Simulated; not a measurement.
# NbCrP: which magnetic order is lowest

Aim: find out whether NbCrP carries moments, and which collinear order costs least.

Program: an electronic-structure code. Level of theory: PBE; plane-wave spin-polarised DFT, collinear, default PAW files, self-consistent single point. Results are calculated unless marked as measured.

**1. The starting structure**

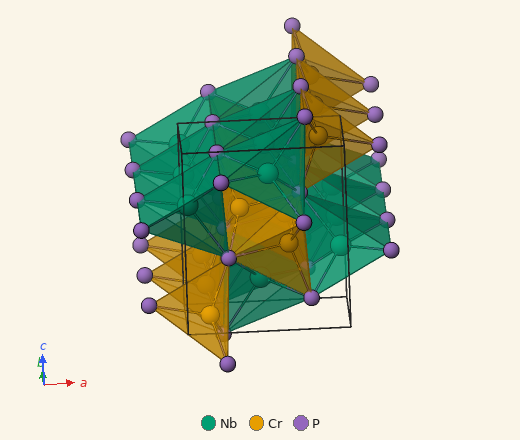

Start, viewed slightly off an axis; niobium teal, chromium orange, phosphorus purple. 1×3×1 cells are drawn. Some periodic images of atoms are drawn too.

Structure file:

```cif
data_structure
_symmetry_space_group_name_H-M 'Pnma'
_symmetry_Int_Tables_number 62
_cell_length_a 6.2885
_cell_length_b 3.5361
_cell_length_c 7.4214
_cell_angle_alpha 90.000
_cell_angle_beta 90.000
_cell_angle_gamma 90.000
_cell_volume 165.03
loop_
_atom_site_label
_atom_site_type_symbol
_atom_site_symmetry_multiplicity
_atom_site_Wyckoff_symbol
_atom_site_fract_x
_atom_site_fract_y
_atom_site_fract_z
_atom_site_occupancy
Nb1 Nb 4 c 0.53006 0.25000 0.82671 1
Cr1 Cr 4 c 0.35702 0.75000 0.56221 1
P1 P 4 c 0.26991 0.25000 0.37058 1
```

**2. Order 1, typed as ferro ++++**

A self-consistent run from these starting moments shows which magnetic state they lead to.

All moments start parallel, the simplest order.

Input file input.yaml:

```yaml
crystal:
  lattice:
    - [6.2884547106, 0.0, 0.0]
    - [0.0, 3.53608222, 0.0]
    - [0.0, 0.0, 7.4213666007]
  atoms:
    - { symbol: Nb, position: [0.53005576, 0.25, 0.82670578] }
    - { symbol: Nb, position: [0.03005576, 0.25, 0.67329422] }
    - { symbol: Nb, position: [0.96994424, 0.75, 0.32670577] }
    - { symbol: Nb, position: [0.46994424, 0.75, 0.17329423] }
    - { symbol: Cr, position: [0.35702156, 0.75, 0.56220662], spin: 2.5 }
    - { symbol: Cr, position: [0.14297844, 0.25, 0.06220662], spin: 2.5 }
    - { symbol: Cr, position: [0.85702156, 0.75, 0.93779338], spin: 2.5 }
    - { symbol: Cr, position: [0.64297844, 0.25, 0.43779338], spin: 2.5 }
    - { symbol: P, position: [0.26990732, 0.25, 0.37058041] }
    - { symbol: P, position: [0.76990732, 0.25, 0.12941959] }
    - { symbol: P, position: [0.73009268, 0.75, 0.62941959] }
    - { symbol: P, position: [0.23009268, 0.75, 0.87058041] }
magnetization:
  spin_polarized: true
kpoints:
  mp_grid: { grid: [8, 12, 6] }
hamiltonian:
  xc: pbe
scf:
  occupations: { method: fermi_dirac, width: 0.05 }
  lower_state_search: "off"
checkpoint:
  write: ground.run
  compress: false
  write_wavefunctions: false
  write_every: 100000
output:
  write_density: true
  write_potential: true
  elf: true
  volumetric_format: npy
```

Run with:

```bash
$ dft run input.yaml --threads 4 --pin off --max-ram 15360MiB --backend cpu --events-out ev --progress --plain --runs-dir out
```

Numbers of over 12 decimals in the logs are rounded to 6 here.

What it wrote:

```text
Engine: dft, aarch64-unknown-linux-gnu
Pseudopotentials: kind: paw
Pseudopotential: Nb, paw, valence charge 13, recommended cutoff 420 eV (normal), Nb.paw
Pseudopotential: Cr, paw, valence charge 14, recommended cutoff 420 eV (normal), Cr.paw
Pseudopotential: P, paw, valence charge 5, recommended cutoff 420 eV (normal), P.paw
Functional definition: PBE
  parameter kappa = 0.804
  parameter beta = 0.066725
  exchange = pbe_x(kappa = kappa, mu = beta*pi^2/3)
  correlation = pbe_c(beta = beta)
Crystal: 12 atoms, lattice volume = 165.025 Å³
Basis set: ecut = 420 eV, 3215 PW (Γ)
Bands: 83, of which v1, the nominal top of the filled ones, is band 64 counted from 1 (63 counted from 0)
Symmetry: 8 space group operations
Space group: Pnma (ITA 62), of the structure as read, at distance tolerance 5.5e-5 Å
Magnetic group: BNS 62.441 (UNI 539), of the structure as read, at distance tolerance 5.5e-5 Å
k-points: 140 of 576
Non-local potential: Nb, projectors of the file, l = 0: 3, l = 1: 2, l = 2: 2, l = 3: 1
Non-local potential: Cr, projectors of the file, l = 0: 3, l = 1: 2, l = 2: 3, l = 3: 1
Non-local potential: P, projectors of the file, l = 0: 2, l = 1: 2, l = 2: 2
PAW form: soft (Blöchl's): semilocal exchange-correlation on the pseudo side does not see the compensation charge
PAW one-centre angular grid: Nb, 590 points (default); XC on 64 Gauss nodes
PAW one-centre angular grid: Cr, 590 points (default); XC on 64 Gauss nodes
PAW one-centre angular grid: P, 110 points (default); XC on 64 Gauss nodes
Initial density: superposition of atomic densities (chi_scale 0.1, normalization cell)
Starting moments: Σ|m| = 10 μB on 4 of 12 sites
Initial wavefunctions: pseudopotential atomic-orbital guess
Functional: x = pbe(κ = 0.804, μ = 0.219515), c = pbe(β = 0.066725)
SCF iter   1: F=—  HF=-34760.764042 eV  |F-HF|=—  |Δ(HF+E_count)|=         —  Δρ=1.38e-1 (↑1.38e-1 ↓4.11e-2)  dr2=4.45e1  dr2_m=6.52e0  M=5.817 μB ∫|m|=6.389 μB  β_m=0.30  ethr=3.10e-3  ⟨swp⟩=6.2  Hψ=87566  notcnv=0  defer=14
preconditioner: auto → Kerker (q_TF=auto, 2.615 Å⁻¹)  [metal: Δε(μ)=0.001 eV  Ē_g=7.027 eV  σ=0.050 eV  W_gap=0.01  n_scr=44 (ndim 8)  ℏωp=23.1 eV  f_vac=0.000  D(μ)=9.98/eV (n_scr^D=102)]
spin=Collinear: Kerker preconditioning applied to the charge; magnetization (m = ρ↑ − ρ↓) channel mixes plain (no charge-response kernel on spin).
SCF iter   2: F=—  HF=-34754.647635 eV  |F-HF|=—  |Δ(HF+E_count)|=    6.12e0  Δρ=4.68e-2 (↑4.05e-2 ↓4.68e-2)  dr2=1.47e1  dr2_m=1.13e0  M=6.840 μB ∫|m|=7.552 μB  β_m=0.30  ethr=3.10e-3  ⟨swp⟩=3.0  Hψ=50135  notcnv=0  defer=1894
SCF iter   3: F=—  HF=-34752.909960 eV  |F-HF|=—  |Δ(HF+E_count)|=    1.74e0  Δρ=4.21e-2 (↑4.21e-2 ↓2.64e-2)  dr2=5.16e0  dr2_m=9.69e-1  M=6.496 μB ∫|m|=7.193 μB  β_m=0.30  ethr=3.10e-3  ⟨swp⟩=3.0  Hψ=35487  notcnv=0  defer=1741
SCF iter   4: F=—  HF=-34751.634557 eV  |F-HF|=—  |Δ(HF+E_count)|=    1.28e0  Δρ=1.87e-2 (↑1.56e-2 ↓1.87e-2)  dr2=2.31e-1  dr2_m=3.59e-1  M=6.581 μB ∫|m|=7.346 μB  β_m=0.30  ethr=3.10e-3  ⟨swp⟩=3.3  Hψ=42050  notcnv=0  defer=1702
SCF iter   5: F=—  HF=-34751.718179 eV  |F-HF|=—  |Δ(HF+E_count)|=   8.36e-2  Δρ=1.52e-2 (↑1.52e-2 ↓1.23e-2)  dr2=9.44e-2  dr2_m=2.68e-1  M=6.438 μB ∫|m|=7.177 μB  β_m=0.30  ethr=1.81e-4  ⟨swp⟩=2.5  Hψ=43325  notcnv=0  defer=1624
SCF iter   6: F=—  HF=-34751.740322 eV  |F-HF|=—  |Δ(HF+E_count)|=   2.21e-2  Δρ=1.07e-2 (↑8.98e-3 ↓1.07e-2)  dr2=1.42e-2  dr2_m=1.46e-1  M=6.396 μB ∫|m|=7.136 μB  β_m=0.30  ethr=7.37e-5  ⟨swp⟩=2.4  Hψ=38181  notcnv=0  defer=1624
SCF iter   7: F=—  HF=-34751.761684 eV  |F-HF|=—  |Δ(HF+E_count)|=   2.14e-2  Δρ=8.48e-3 (↑8.48e-3 ↓8.11e-3)  dr2=8.04e-4  dr2_m=1.04e-1  M=6.308 μB ∫|m|=7.037 μB  β_m=0.30  ethr=1.11e-5  ⟨swp⟩=2.0  Hψ=30896  notcnv=0  defer=1622
SCF iter   8: F=—  HF=-34751.776249 eV  |F-HF|=—  |Δ(HF+E_count)|=   1.46e-2  Δρ=6.92e-3 (↑6.92e-3 ↓6.58e-3)  dr2=3.46e-4  dr2_m=6.89e-2  M=6.247 μB ∫|m|=6.965 μB  β_m=0.30  ethr=6.28e-7  ⟨swp⟩=2.0  Hψ=41681  notcnv=0  defer=1622
SCF iter   9: F=—  HF=-34751.786013 eV  |F-HF|=—  |Δ(HF+E_count)|=   9.76e-3  Δρ=6.14e-3 (↑6.14e-3 ↓5.28e-3)  dr2=1.78e-3  dr2_m=4.93e-2  M=6.185 μB ∫|m|=6.891 μB  β_m=0.30  ethr=2.71e-7  ⟨swp⟩=2.0  Hψ=40025  notcnv=0  defer=1622
SCF iter  10: F=—  HF=-34751.792321 eV  |F-HF|=—  |Δ(HF+E_count)|=   6.31e-3  Δρ=4.85e-3 (↑4.38e-3 ↓4.85e-3)  dr2=6.07e-4  dr2_m=3.22e-2  M=6.146 μB ∫|m|=6.839 μB  β_m=0.30  ethr=2.71e-7  ⟨swp⟩=2.5  Hψ=40689  notcnv=0  defer=1622
Mixer restart at iter 10: flushing history
spin-set hold released at iteration 10 (site moments contracting): the magnetisation degrees of freedom join the quasi-Newton model from the next iteration; the mixer history was flushed
SCF iter  11: F=—  HF=-34751.796709 eV  |F-HF|=—  |Δ(HF+E_count)|=   4.39e-3  Δρ=4.14e-3 (↑4.14e-3 ↓3.87e-3)  dr2=1.60e-4  dr2_m=2.42e-2  M=6.098 μB ∫|m|=6.779 μB  β_m=0.45  ethr=2.71e-7  ⟨swp⟩=2.1  Hψ=39268  notcnv=0  defer=1622
SCF iter  12: F=—  HF=-34751.810638 eV  |F-HF|=—  |Δ(HF+E_count)|=   1.39e-2  Δρ=3.64e-3 (↑1.50e-3 ↓3.64e-3)  dr2=6.04e-2  dr2_m=1.98e-3  M=5.991 μB ∫|m|=6.621 μB  β_m=0.45  ethr=1.25e-7  ⟨swp⟩=3.4  Hψ=50083  notcnv=0  defer=1622
SCF iter  13: F=—  HF=-34751.807951 eV  |F-HF|=—  |Δ(HF+E_count)|=   2.69e-3  Δρ=6.24e-4 (↑6.24e-4 ↓4.48e-4)  dr2=1.38e-4  dr2_m=3.99e-4  M=5.842 μB ∫|m|=6.437 μB  β_m=0.72  ethr=1.25e-7  ⟨swp⟩=3.0  Hψ=49409  notcnv=0  defer=1553
SCF iter  14: F=—  HF=-34751.808585 eV  |F-HF|=—  |Δ(HF+E_count)|=   6.34e-4  Δρ=4.29e-4 (↑4.29e-4 ↓2.45e-4)  dr2=8.90e-5  dr2_m=1.62e-4  M=5.813 μB ∫|m|=6.387 μB  β_m=0.86  ethr=1.08e-7  ⟨swp⟩=2.5  Hψ=43062  notcnv=0  defer=1553
SCF iter  15: F=—  HF=-34751.808837 eV  |F-HF|=—  |Δ(HF+E_count)|=   2.52e-4  Δρ=7.64e-5 (↑7.64e-5 ↓3.65e-5)  dr2=4.55e-6  dr2_m=4.30e-6  M=5.774 μB ∫|m|=6.324 μB  β_m=0.93  ethr=6.96e-8  ⟨swp⟩=2.3  Hψ=39569  notcnv=0  defer=1552
SCF iter  16: F=—  HF=-34751.808844 eV  |F-HF|=—  |Δ(HF+E_count)|=   6.32e-6  Δρ=4.00e-5 (↑4.00e-5 ↓1.53e-5)  dr2=5.89e-6  dr2_m=3.22e-7  M=5.769 μB ∫|m|=6.316 μB  β_m=0.91  ethr=3.56e-9  ⟨swp⟩=2.4  Hψ=40472  notcnv=0  defer=1552
SCF iter  17: F=—  HF=-34751.808843 eV  |F-HF|=—  |Δ(HF+E_count)|=   2.68e-7  Δρ=1.42e-5 (↑1.42e-5 ↓3.17e-6)  dr2=5.57e-7  dr2_m=6.47e-8  M=5.769 μB ∫|m|=6.316 μB  β_m=0.91  ethr=3.56e-9  ⟨swp⟩=1.6  Hψ=23176  notcnv=0  defer=1552
SCF iter  18: F=-34751.808843 eV  HF=-34751.808843 eV  |F-HF|=1.52e-8  |Δ(HF+E_count)|=   9.05e-9  Δρ=2.20e-6 (↑9.64e-7 ↓2.20e-6)  dr2=1.78e-8  dr2_m=1.34e-9  M=5.769 μB ∫|m|=6.317 μB  ethr=7.81e-11  ⟨swp⟩=8.4  Hψ=73919  notcnv=0
SCF 1 converged in 18 iterations: F = -34751.808843 eV  dr2 = 1.78e-8
  greatest PAW one-centre occupation: 1.000 electrons in one spin orbital (limit 2), on the Cr atom at site 7 (counted from 0), in its partial waves of l = 0
SCF converged after 18 iterations
Magnetization: 5.7687 μB (66.8843 up, 61.1157 down)
Absolute magnetization: 6.3383 μB (∫|ρ↑−ρ↓|, with the PAW one-centre terms)
Spin contamination: 0.2255 ħ² per cell (⟨S²⟩ above its minimum at these occupations)
Per-site moments (μB) at R_I (Å): [(-0.011420, 1.074888), (-0.011420, 1.074888), (-0.011420, 1.074888), (-0.011420, 1.074888), (1.277220, 0.962860), (1.277220, 0.962860), (1.277220, 0.962860), (1.277220, 0.962860), (-0.00796842, 0.962860), (-0.00796842, 0.962860), (-0.00796842, 0.962860), (-0.00796842, 0.962860)]
Free energy (F): -34751.808843 eV
Harris-Foulkes:  -34751.808843 eV  (|F-HF|=1.52e-8)
Internal energy: -34751.729302 eV  (E = F + TS)
E sigma→0 (E₀):  -34751.769073 eV
Entropy (-TS):   -0.079541 eV (-6.628 meV/atom)
Fermi energy:    17.680399 eV
--- Per-component energies (eV) ---
  E_band       = -789.648623
  E_kinetic    = 3257.956870
  E_local      = -8904.709456  (includes V_loc(G=0)·N_el)
  E_nonlocal   = 927.447685
  E_hartree    = 3589.525139
  E_xc         = -1519.769961
  E_vxc        = -1825.219928  (∫ρ·V_xc dr)
  E_paw        = -19355.280927  (= ΣΔE_a)
  E_vpaw       = -1424.186500  (= ΣTr[D̂ρ^β])
  E_aug_tail   = 0.001569  (compensation charges beyond the density's cutoff)
  E_ewald      = -12746.900221
  E_smearing   = -0.079541  (= −TS)
  E_closure    = -0.000000  (closes the sum)
  Σ components = -34751.808843   (vs F -34751.808843, Δ=0.00e0)
--- Band table (eV; the first three rows and the last of 280) ---
  k-point 0 ↑: bands = [... 60 lower, 16.7044, 16.8873, 16.9276, 17.1836, 17.3365, 17.4006, 17.6333, 17.9476, ... 15 higher]
  k-point 1 ↑: bands = [... 60 lower, 16.7739, 16.8390, 16.9357, 17.0431, 17.5722, 17.6344, 17.7331, 17.8155, ... 15 higher]
  k-point 2 ↑: bands = [... 60 lower, 16.7200, 16.7367, 17.0451, 17.2245, 17.6389, 17.7715, 17.8507, 17.8976, ... 15 higher]
  k-point 139 ↓: bands = [... 60 lower, 18.2483, 18.2483, 18.2483, 18.2483, 18.7377, 18.7377, 18.7377, 18.7377, ... 15 higher]
```

The job ended after 2.4 min (4 threads of Arm Neoverse V1, shared host; peak memory 2.4 GiB; 9.3 min of CPU time).

Site moment by atom:

```csv
atom,site moment (μB)
Nb1,-0.01
Nb2,-0.01
Nb3,-0.01
Nb4,-0.01
Cr5,1.28
Cr6,1.28
Cr7,1.28
Cr8,1.28
P9,-0.01
P10,-0.01
P11,-0.01
P12,-0.01
```

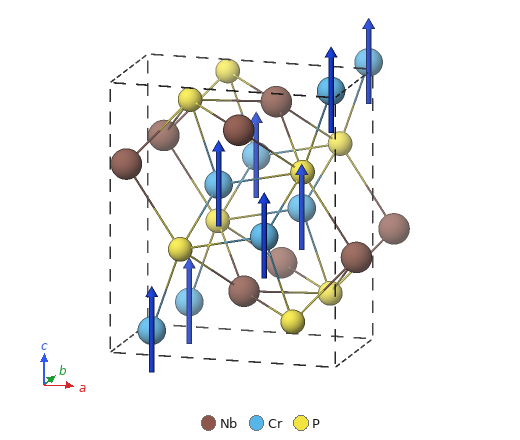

Site moment as arrows, the longest 1.28 μB. Up and down stand for the sign. Arrows give size and sign along the axis of quantisation, drawn up and down the page. 1×2×1 cells are drawn.

The run ends ferromagnetic, with moments up to 1.28 μB.

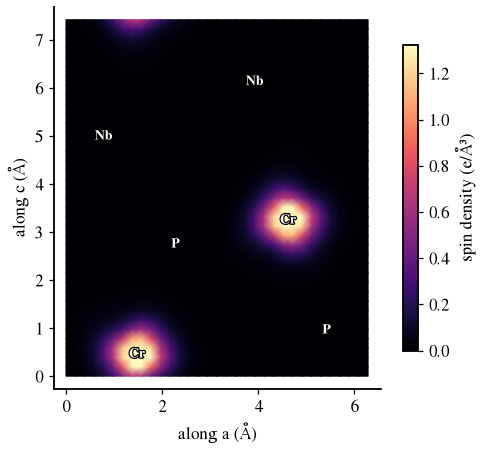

Spin density in the ac plane at fractional y = 0.250, with atoms of Nb and Cr and P within 0.2 Å of it. The map starts off the cell's origin, so that atoms lie inside it.

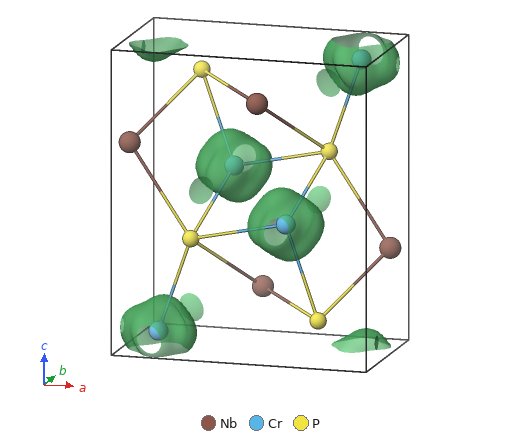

Surface of spin density = 0.12 e/Å³, which holds about 70 % of the integral of its size.

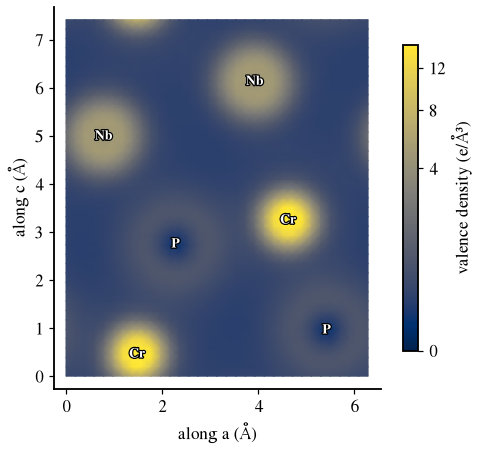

Valence density in the ac plane at fractional y = 0.250, with atoms of Nb and Cr and P within 0.2 Å of it. It is the smooth field of the valence electrons, not physical close to the nuclei. The map starts off the cell's origin, so that atoms lie inside it. The colour scale is stretched toward low values.

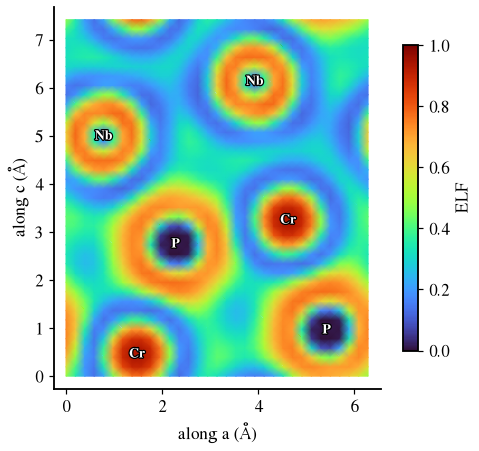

ELF in the ac plane at fractional y = 0.250, with atoms of Nb and Cr and P within 0.2 Å of it. It is the smooth field of the valence electrons, not physical close to the nuclei. The map starts off the cell's origin, so that atoms lie inside it.

**3. Run 2 (antiferro ++−−)**

Now an order with opposed moments, at the same cutoff and smearing.

Edit input.yaml of step 2 so:

```diff
@@ -12,4 +12,4 @@
     - { symbol: Cr, position: [0.14297844, 0.25, 0.06220662], spin: 2.5 }
-    - { symbol: Cr, position: [0.85702156, 0.75, 0.93779338], spin: 2.5 }
-    - { symbol: Cr, position: [0.64297844, 0.25, 0.43779338], spin: 2.5 }
+    - { symbol: Cr, position: [0.85702156, 0.75, 0.93779338], spin: -2.5 }
+    - { symbol: Cr, position: [0.64297844, 0.25, 0.43779338], spin: -2.5 }
     - { symbol: P, position: [0.26990732, 0.25, 0.37058041] }
@@ -32,6 +32 @@
   write_every: 100000
-output:
-  write_density: true
-  write_potential: true
-  elf: true
-  volumetric_format: npy
```

What it wrote:

```text
[...]
Crystal: 12 atoms, lattice volume = 165.025 Å³
Basis set: ecut = 420 eV, 3215 PW (Γ)
Bands: 83, of which v1, the nominal top of the filled ones, is band 64 counted from 1 (63 counted from 0)
Symmetry: 4 space group operations
[...]
k-points: 140 of 576 (time reversal used)
[...]
Starting moments: Σ|m| = 10 μB on 4 of 12 sites
Starting magnetic order: antiferromagnet; an inversion exchanges its spin sublattices: spin-degenerate at every k-point
[...]
SCF iter   1: F=—  HF=-34760.809923 eV  |F-HF|=—  |Δ(HF+E_count)|=         —  Δρ=1.03e-1 (↑1.03e-1 ↓1.03e-1)  dr2=4.61e1  dr2_m=6.61e0  M=0.000 μB ∫|m|=6.218 μB  β_m=0.30  ethr=3.10e-3  ⟨swp⟩=5.9  Hψ=87719  notcnv=0  defer=182
[...]
SCF iter  21: F=-34751.692381 eV  HF=-34751.692381 eV  |F-HF|=1.39e-9  |Δ(HF+E_count)|=   2.46e-8  Δρ=1.23e-6 (↑1.13e-6 ↓1.23e-6)  dr2=2.36e-9  dr2_m=1.66e-9  M=-0.000 μB ∫|m|=5.391 μB  ethr=4.45e-11  ⟨swp⟩=1.0  Hψ=54601  notcnv=0
SCF 1 converged in 21 iterations: F = -34751.692381 eV  dr2 = 2.36e-9
[...]
SCF converged after 21 iterations
Magnetization: -0.0000 μB (64.0000 up, 64.0000 down)
Absolute magnetization: 5.4114 μB (∫|ρ↑−ρ↓|, with the PAW one-centre terms)
[...]
Per-site moments (μB) at R_I (Å): [(0.00748889, 1.074888), (-0.00748886, 1.074888), (0.00748889, 1.074888), (-0.00748886, 1.074888), (1.088654, 0.962860), (1.088654, 0.962860), (-1.088661, 0.962860), (-1.088661, 0.962860), (-0.00538905, 0.962860), (0.00538913, 0.962860), (0.00538913, 0.962860), (-0.00538905, 0.962860)]
Free energy (F): -34751.692381 eV
[...]
Internal energy: -34751.599175 eV  (E = F + TS)
E sigma→0 (E₀):  -34751.645778 eV
Entropy (-TS):   -0.093206 eV (-7.767 meV/atom)
Fermi energy:    17.700697 eV
[...]
```

It took 4.5 min on 4 threads; peak memory 2.5 GiB.

Site moment by atom:

```csv
atom,site moment (μB)
Nb1,0.01
Nb2,-0.01
Nb3,0.01
Nb4,-0.01
Cr5,1.09
Cr6,1.09
Cr7,-1.09
Cr8,-1.09
P9,-0.01
P10,0.01
P11,0.01
P12,-0.01
```

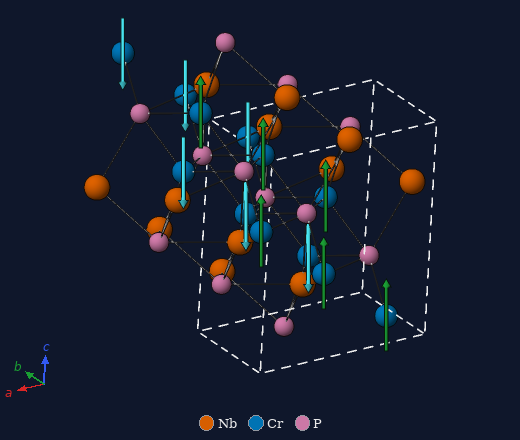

Site moment as arrows, the longest 1.09 μB. Up and down stand for the sign. Arrows give size and sign along the axis of quantisation, drawn up and down the page. The two directions have two colours. 1×3×1 cells are drawn.

The run ends antiferromagnetic, with moments up to 1.09 μB, 9.71 meV an atom above the first run in free energy.

**4. Order 3, typed as antiferro +−−+**

The density is converged from the given moments; the state reached depends on that start.

Edit input.yaml of step 3 so:

```diff
@@ -11,5 +11,5 @@
     - { symbol: Cr, position: [0.35702156, 0.75, 0.56220662], spin: 2.5 }
-    - { symbol: Cr, position: [0.14297844, 0.25, 0.06220662], spin: 2.5 }
+    - { symbol: Cr, position: [0.14297844, 0.25, 0.06220662], spin: -2.5 }
     - { symbol: Cr, position: [0.85702156, 0.75, 0.93779338], spin: -2.5 }
-    - { symbol: Cr, position: [0.64297844, 0.25, 0.43779338], spin: -2.5 }
+    - { symbol: Cr, position: [0.64297844, 0.25, 0.43779338], spin: 2.5 }
     - { symbol: P, position: [0.26990732, 0.25, 0.37058041] }
```

What it wrote:

```text
[...]
Crystal: 12 atoms, lattice volume = 165.025 Å³
Basis set: ecut = 420 eV, 3215 PW (Γ)
Bands: 83, of which v1, the nominal top of the filled ones, is band 64 counted from 1 (63 counted from 0)
Symmetry: 4 space group operations
[...]
k-points: 182 of 576
[...]
Starting moments: Σ|m| = 10 μB on 4 of 12 sites
[...]
Free energy (F): -34751.690616 eV
[...]
Internal energy: -34751.600523 eV  (E = F + TS)
E sigma→0 (E₀):  -34751.645569 eV
Entropy (-TS):   -0.090093 eV (-7.508 meV/atom)
Fermi energy:    17.672200 eV
[...]
[key lines of the parts left out:]
SCF converged after 23 iterations
Magnetization: 0.0000 μB (64.0000 up, 64.0000 down)
```

Run time: 4.2 min. Hardware: 4 threads; peak memory 2.9 GiB.

Site moment by atom:

```csv
atom,site moment (μB)
Nb1,0.00
Nb2,0.00
Nb3,0.00
Nb4,0.00
Cr5,1.08
Cr6,-1.08
Cr7,-1.08
Cr8,1.08
P9,0.00
P10,0.00
P11,0.00
P12,0.00
```

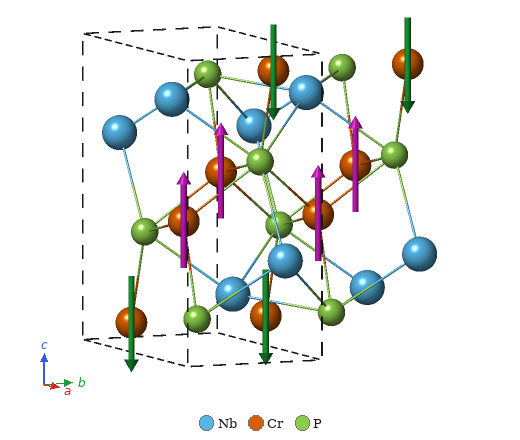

Site moment as arrows, the longest 1.08 μB. Up and down stand for the sign. Arrows give size and sign along the axis of quantisation, drawn up and down the page. The two directions have two colours. 1×2×1 cells are drawn.

The run ends antiferromagnetic, with moments up to 1.08 μB, 9.85 meV an atom above the first run in free energy.

(Continued in part 2 of 2.)

[Logs and program files are shortened in this print: banners, set-up blocks, solver, clock and traceback lines can be left out without a mark of their own.]

[Logs are printed without paths, hosts, clocks, repeated set-up lines and the standing remarks that a program may print on its own settings, such as how far it seeks lower states.]

[Hosts, paths, dates, database ids (printed as entryN), source tags and the programs' standing remarks are cut or masked in the printed files.]

[Where a cell is said to come from a database of computed structures, the database is the Materials Project.]
